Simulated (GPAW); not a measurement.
# Diamond: ε₂ on two meshes of k-points

Diamond (C), cubic, space group Fd3̄m (No. 227), with a = 3.567 Å. Two runs with PBE in GPAW differ in the mesh of k-points alone. The plot shows ε₂, with Lorentzian lines of 0.24 eV full width.

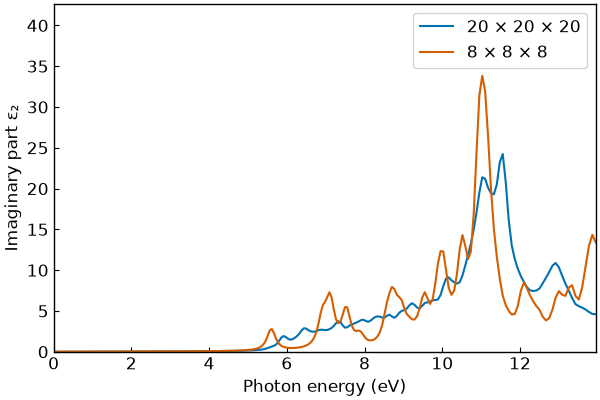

The two curves differ by up to 51 % of the tallest peak. The coarse mesh has peaks at 7.1, 8.7, 10.0 and 11.0 eV where the fine one gives less than two thirds of the height. With few points each transition shows as a line of its own, so such peaks belong largely to the sampling, not to the crystal. The finer curve still shows ripples too, so it isn't settled either. The dielectric constant ε∞ is less sensitive: 5.84 on the coarse mesh and 5.78 on the fine one.

Values given without a source come from calculations.

Wall times in the study that this comes from, which may hold more runs than are used here (GPAW, PBE, C, 2 atoms, cutoff 550 eV), all on 1 thread of Arm Neoverse V1, shared host:

| run | k-mesh | local-field cutoff | wall time |
| --- | --- | --- | --- |
| dielectric function | 20×20×20 | 70 eV | 4.5 s |
| SCF | 11×11×11 | – | 4.8 s |
| states at fixed density | 8×8×8 | – | 4.5 s |
| dielectric function | 8×8×8 | 70 eV | 2 s |

Each time is that of one step. Some steps read the files of earlier runs, which need not all be listed here.
